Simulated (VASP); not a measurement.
# Electronic density of states of ZrO₂

ZrO₂, tetragonal, space group P4₂/nmc (No. 137); a = 3.603 Å and c = 5.229 Å. An r²SCAN calculation by VASP (8 × 8 × 6 k-points). The cell was relaxed with r²SCAN. Zero is the top of the valence band.

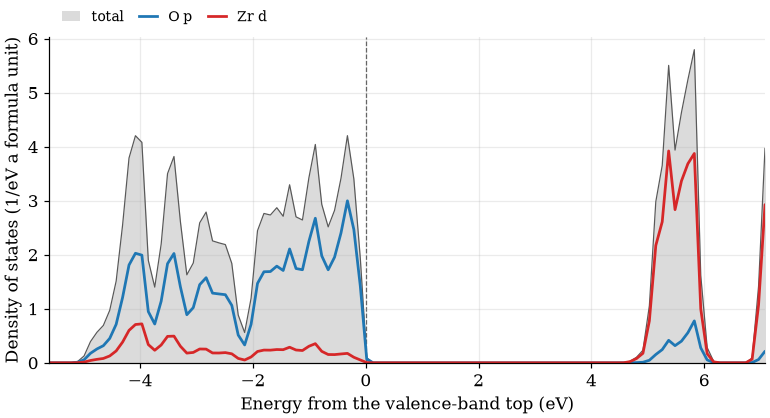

Between 0 and 4.58 eV the mesh has no states: that is the gap. The filled states reach without a break from zero down to about −5.1 eV and hold 12 electrons a formula unit; taken together they are mostly O p (about 60 %). The run's other 12 electrons a formula unit lie deeper. In the first eV above the gap the states are mostly Zr d (about 70 %). r²SCAN as a rule gives too small a gap, so the measured one is probably larger. The curves by orbital and the shares of the total count only what lies inside spheres round the atoms; the rest lies between them. Pure ZrO₂ takes this form only at high temperature.

Cost of the run (VASP, SCF and DOS, r2SCAN, ZrO2, 6 atoms, k-mesh 8×8×6, cutoff 520 eV): 2.1 min of wall time on 4 MPI ranks of Intel Xeon Platinum 8259CL at 2.50GHz (Skylake/Cascade Lake), shared host.
